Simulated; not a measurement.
## Geometry relaxation of CH3AlNS (charge +1)

- system: CH3AlNS, charge +1
- method: RKS PBE0-D4/def2-TZVP

Figures and captions count atoms from 1; the log counts them from 0 in places.

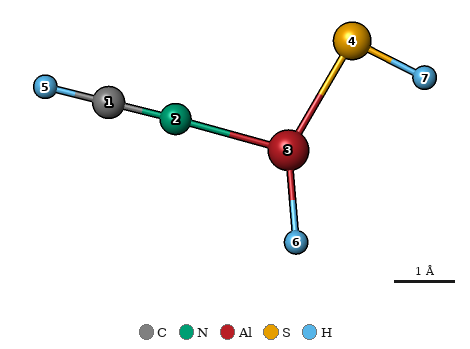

**Figure 1.** The structure as given in the input (ball-and-stick view, seen on its broad side; atoms are numbered from 1 in the order of the input). Sticks mark near contacts.

## Summary

```tsv
quantity	value
outcome	converged
total energy	−19993.4235 eV
mean-field energy	−19993.3174 eV
dispersion energy	−0.1060 eV
SCF solution under orbital rotations	stable
largest force (length of the vector) at the end	0.005 eV/Å
hardware	2 threads of Arm Neoverse V2, 23 GiB of memory available, shared host
wall time	20 s (CPU time 39 s)
peak memory	0.26 GiB
```

## The input
```yaml
crystal:
  periodic: [false, false, false]
  atoms:
    - {symbol: C, position_ang: [-0.565127, -2.124368, -0.484301]}
    - {symbol: N, position_ang: [-0.289866, -1.001607, -0.387768]}
    - {symbol: Al, position_ang: [0.171506, 0.911832, -0.275867]}
    - {symbol: S, position_ang: [0.558003, 1.256368, 1.809772]}
    - {symbol: H, position_ang: [-0.825451, -3.186465, -0.575182]}
    - {symbol: H, position_ang: [0.113553, 1.563043, -1.701187]}
    - {symbol: H, position_ang: [0.837381, 2.581197, 1.614533]}
basis:
  gaussian: {orbitals: def2-TZVP}
total_charge: 1
hamiltonian: {xc: pbe0, dispersion: d4}
relax: {f_tol: 0.005, max_steps: 200}
```

Command:
```bash
dft run in.yaml --threads 2 --pin off --events-out ev --progress --plain --max-ram 4352MiB
```

## Log
```
Functional definition: PBE0
  name "PBE0"
  cite "Adamo & Barone, J. Chem. Phys. 110, 6158 (1999) doi:10.1063/1.478522"
  cite "Perdew, Burke & Ernzerhof, Phys. Rev. Lett. 77, 3865 (1996) doi:10.1103/PhysRevLett.77.3865"
  parent pbe
  parameter a = 0.25
  parameter kappa = 0.804
  parameter beta = 0.06672455060314922
  exchange = (1 - a)*pbe_x(kappa = kappa, mu = beta*pi^2/3) + a*exact_x
  correlation = pbe_c(beta = beta)
1017 factors; their error is unknown
mean field evaluation 1: about -19984.5451 eV, gradient 6.6e1 eV
mean field evaluation 2: about -19968.2214 eV, gradient 1.0e2 eV
mean field evaluation 4: about -19993.1568 eV, gradient 5.6e0 eV
mean field evaluation 8: about -19993.2704 eV, gradient 2.9e-1 eV
mean field evaluation 16: about -19993.2706 eV, gradient 2.1e-5 eV
mean field -19993.27055004 eV, -734.7391407886 hartree, gradient 2.1e-5 eV, S^2 0.000000; 0 other end points of the search recorded, 0 dependent functions left out
the calculation of the forces begins
reference -19993.27058214 eV, -734.7391419680 hartree; 22, 22 occupied and 132, 132 virtual orbitals, 1017 factors
relax step   1: F+E_penalty+E_count = -19993.37570739 eV  Δ(F+E_penalty+E_count) = +0.000e0 eV  max|allowed force component| = 2.348e0 eV/Å  Δτ_max = 0.0000 Å  (27 SCF iters, accepted)
these checks for a lower state are left out or cut short: starts, cluster_reference, orbital_swaps, neighbouring_geometries, increment
1017 factors; their error is unknown
mean field -19993.31512912 eV, -734.7407790395 hartree, gradient 2.6e-5 eV, S^2 0.000000; 0 other end points of the search recorded, 0 dependent functions left out
the calculation of the forces begins
reference -19993.31516107 eV, -734.7407802137 hartree; 22, 22 occupied and 132, 132 virtual orbitals, 1017 factors
relax step   2: F+E_penalty+E_count = -19993.42103988 eV  Δ(F+E_penalty+E_count) = -4.533e-2 eV  max|allowed force component| = 4.191e-1 eV/Å  Δτ_max = 0.0385 Å  (30 SCF iters, accepted)
these checks for a lower state are left out or cut short: starts, cluster_reference, orbital_swaps, neighbouring_geometries, increment
1017 factors; their error is unknown
mean field -19993.31716002 eV, -734.7408536735 hartree, gradient 2.6e-5 eV, S^2 0.000000; 0 other end points of the search recorded, 0 dependent functions left out
the calculation of the forces begins
reference -19993.31719193 eV, -734.7408548462 hartree; 22, 22 occupied and 132, 132 virtual orbitals, 1017 factors
relax step   3: F+E_penalty+E_count = -19993.42307643 eV  Δ(F+E_penalty+E_count) = -2.037e-3 eV  max|allowed force component| = 9.650e-2 eV/Å  Δτ_max = 0.0076 Å  (31 SCF iters, accepted)
these checks for a lower state are left out or cut short: starts, cluster_reference, orbital_swaps, neighbouring_geometries, increment
1017 factors; their error is unknown
mean field evaluation 32: about -19993.2773 eV, gradient 5.2e-4 eV
mean field -19993.31730033 eV, -734.7408588300 hartree, gradient 2.6e-5 eV, S^2 0.000000; 0 other end points of the search recorded, 0 dependent functions left out
the calculation of the forces begins
reference -19993.31733225 eV, -734.7408600031 hartree; 22, 22 occupied and 132, 132 virtual orbitals, 1017 factors
relax step   4: F+E_penalty+E_count = -19993.42332813 eV  Δ(F+E_penalty+E_count) = -2.517e-4 eV  max|allowed force component| = 4.911e-2 eV/Å  Δτ_max = 0.0122 Å  (32 SCF iters, accepted)
these checks for a lower state are left out or cut short: starts, cluster_reference, orbital_swaps, neighbouring_geometries, increment
1017 factors; their error is unknown
mean field -19993.31737822 eV, -734.7408616922 hartree, gradient 2.6e-5 eV, S^2 0.000000; 0 other end points of the search recorded, 0 dependent functions left out
the calculation of the forces begins
reference -19993.31741013 eV, -734.7408628650 hartree; 22, 22 occupied and 132, 132 virtual orbitals, 1017 factors
relax step   5: F+E_penalty+E_count = -19993.42339266 eV  Δ(F+E_penalty+E_count) = -6.453e-5 eV  max|allowed force component| = 1.186e-2 eV/Å  Δτ_max = 0.0029 Å  (32 SCF iters, accepted)
these checks for a lower state are left out or cut short: starts, cluster_reference, orbital_swaps, neighbouring_geometries, increment
1017 factors; their error is unknown
mean field -19993.31740298 eV, -734.7408626021 hartree, gradient 2.6e-5 eV, S^2 0.000000; 0 other end points of the search recorded, 0 dependent functions left out
the calculation of the forces begins
reference -19993.31743490 eV, -734.7408637752 hartree; 22, 22 occupied and 132, 132 virtual orbitals, 1017 factors
relax step   6: F+E_penalty+E_count = -19993.42343133 eV  Δ(F+E_penalty+E_count) = -3.867e-5 eV  max|allowed force component| = 4.436e-3 eV/Å  Δτ_max = 0.0047 Å  (31 SCF iters, accepted)
1017 factors; their error is unknown
mean field evaluation 64: about -19993.2773 eV, gradient 3.2e-1 eV
```

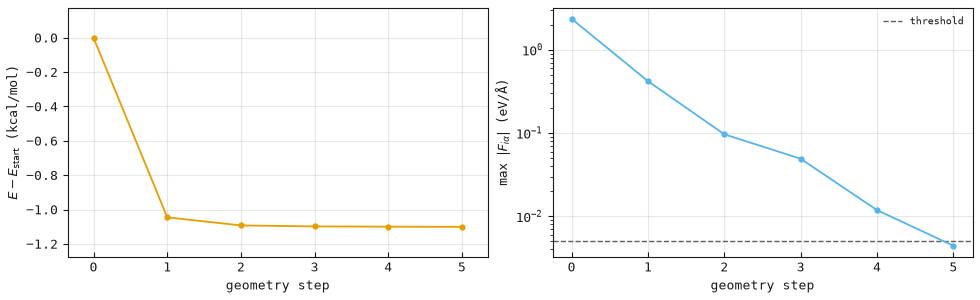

**Figure 2.** Progress of the relaxation, step by step (the first geometry is step 0 here and step 1 in the log).

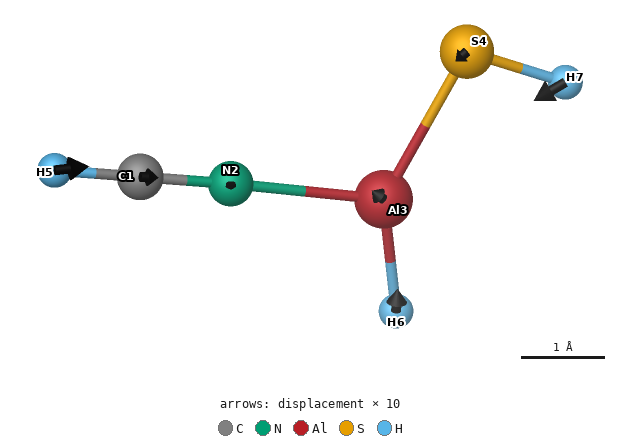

**Figure 3.** The starting structure with the displacements as black arrows, magnified 10 times (ball-and-stick view, seen at a tilt). The two geometries are laid on each other by the best rigid fit. The energy falls by 1.10 kcal/mol in 5 geometry steps. The largest force component goes from 2.3 to 0.0044 eV/Å. The largest move after the best rigid fit is that of H7, 0.045 Å. By element the largest moves are H 0.045 Å, C 0.024 Å, Al 0.020 Å, S 0.018 Å, N 0.008 Å. Distances before and after: Al3–S4 2.149 → 2.127 Å, C1–N2 1.160 → 1.139 Å, N2–Al3 1.971 → 1.951 Å, S4–H7 1.368 → 1.349 Å. (Atoms are counted from 1 in the order of the input.)

```
mean field -19993.31740298 eV, -734.7408626021 hartree, gradient 2.6e-5 eV, S^2 0.000000; 1 other end points of the search recorded, 0 dependent functions left out
the calculation of the forces begins
reference -19993.31743490 eV, -734.7408637752 hartree; 22, 22 occupied and 132, 132 virtual orbitals, 1017 factors
Total energy: -19993.42346325 eV, -734.7447602453 hartree
Atom 0 at    -0.559445    -2.101682    -0.481535 Å, force     0.000500     0.001333     0.001288 eV/Å
Atom 1 at    -0.290247    -0.998457    -0.395332 Å, force    -0.001358    -0.004436    -0.002193 eV/Å
Atom 2 at     0.168555     0.893692    -0.267217 Å, force    -0.000047     0.000499    -0.001150 eV/Å
Atom 3 at     0.553605     1.246860     1.794922 Å, force     0.000064    -0.000837     0.001754 eV/Å
Atom 4 at    -0.814307    -3.146390    -0.562775 Å, force     0.000637     0.002177     0.000882 eV/Å
Atom 5 at     0.115969     1.554851    -1.671780 Å, force     0.000250     0.001154    -0.000114 eV/Å
Atom 6 at     0.825869     2.551126     1.583717 Å, force    -0.000045     0.000110    -0.000467 eV/Å
Dipole moment:    -0.321470    -0.943676    -0.694596 e Å
```

## Trajectory as extended XYZ (Å, eV, eV/Å), 6 frames, from step=1 to step=6
```
7
Properties=species:S:1:pos:R:3:forces:R:3 step=1 energy=-19993.37571
C    -0.5651   -2.1244   -0.4843    0.4737   1.9277   0.1729
N    -0.2899   -1.0016   -0.3878   -0.5812  -2.3479  -0.2399
Al    0.1715    0.9118   -0.2759    0.0108  -0.0542   0.1591
S     0.5580    1.2564    1.8098    0.0336   0.3975  -0.4006
H    -0.8255   -3.1865   -0.5752    0.1541   0.6251   0.0594
H     0.1136    1.5630   -1.7012    0.0092  -0.0890   0.2032
H     0.8374    2.5812    1.6145   -0.1000  -0.4592   0.0459
7
Properties=species:S:1:pos:R:3:forces:R:3 step=2 energy=-19993.42104
C    -0.5597   -2.1027   -0.4815   -0.1013  -0.4191  -0.0263
N    -0.2898   -1.0022   -0.3865    0.0773   0.3360  -0.0059
Al    0.1705    0.9020   -0.2673   -0.0206  -0.1115   0.0360
S     0.5541    1.2461    1.7996    0.0288   0.1844  -0.0960
H    -0.8167   -3.1513   -0.5710    0.0455   0.1837   0.0190
H     0.1140    1.5512   -1.6795    0.0036  -0.0049   0.0320
H     0.8276    2.5571    1.5861   -0.0331  -0.1686   0.0413
7
Properties=species:S:1:pos:R:3:forces:R:3 step=3 energy=-19993.42308
C    -0.5603   -2.1044   -0.4830   -0.0052  -0.0266   0.0066
N    -0.2903   -1.0022   -0.3899    0.0215   0.0965  -0.0062
Al    0.1692    0.8964   -0.2672   -0.0130  -0.0518  -0.0062
S     0.5545    1.2512    1.7940    0.0094   0.0305   0.0161
H    -0.8157   -3.1480   -0.5696   -0.0030  -0.0127  -0.0004
H     0.1141    1.5492   -1.6754    0.0004   0.0028  -0.0015
H     0.8285    2.5578    1.5909   -0.0102  -0.0386  -0.0083
7
Properties=species:S:1:pos:R:3:forces:R:3 step=4 energy=-19993.42333
C    -0.5595   -2.1013   -0.4823    0.0132   0.0491   0.0123
N    -0.2895   -0.9986   -0.3898   -0.0080  -0.0239  -0.0169
Al    0.1691    0.8947   -0.2650   -0.0049  -0.0218   0.0009
S     0.5542    1.2484    1.7966   -0.0012  -0.0058   0.0006
H    -0.8148   -3.1448   -0.5685   -0.0051  -0.0213  -0.0013
H     0.1148    1.5500   -1.6720    0.0013   0.0064  -0.0011
H     0.8256    2.5516    1.5809    0.0048   0.0171   0.0056
7
Properties=species:S:1:pos:R:3:forces:R:3 step=5 energy=-19993.42339
C    -0.5596   -2.1017   -0.4825    0.0031   0.0082   0.0084
N    -0.2898   -0.9990   -0.3911   -0.0031  -0.0058  -0.0119
Al    0.1687    0.8934   -0.2659    0.0000  -0.0018   0.0027
S     0.5542    1.2491    1.7956   -0.0007  -0.0045   0.0026
H    -0.8149   -3.1458   -0.5674   -0.0009  -0.0037  -0.0003
H     0.1151    1.5511   -1.6721    0.0005   0.0023  -0.0003
H     0.8262    2.5530    1.5834    0.0011   0.0053  -0.0012
7
Properties=species:S:1:pos:R:3:forces:R:3 step=6 energy=-19993.42343
C    -0.5594   -2.1017   -0.4815    0.0005   0.0013   0.0013
N    -0.2902   -0.9985   -0.3953   -0.0014  -0.0044  -0.0022
Al    0.1686    0.8937   -0.2672    0.0000   0.0005  -0.0011
S     0.5536    1.2469    1.7949    0.0001  -0.0008   0.0018
H    -0.8143   -3.1464   -0.5628    0.0006   0.0022   0.0009
H     0.1160    1.5549   -1.6718    0.0003   0.0012  -0.0001
H     0.8259    2.5511    1.5837    0.0000   0.0001  -0.0005
```

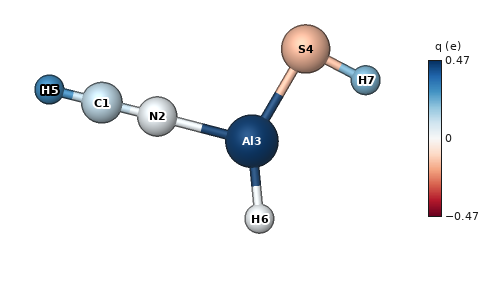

**Figure 4.** Mulliken charges, as the colour of each atom (ball-and-stick view, seen on its broad side; atoms are numbered from 1 in the order of the input). By element: C +0.11, N +0.04, Al +0.45, S −0.15 and H +0.03 to +0.30 e.
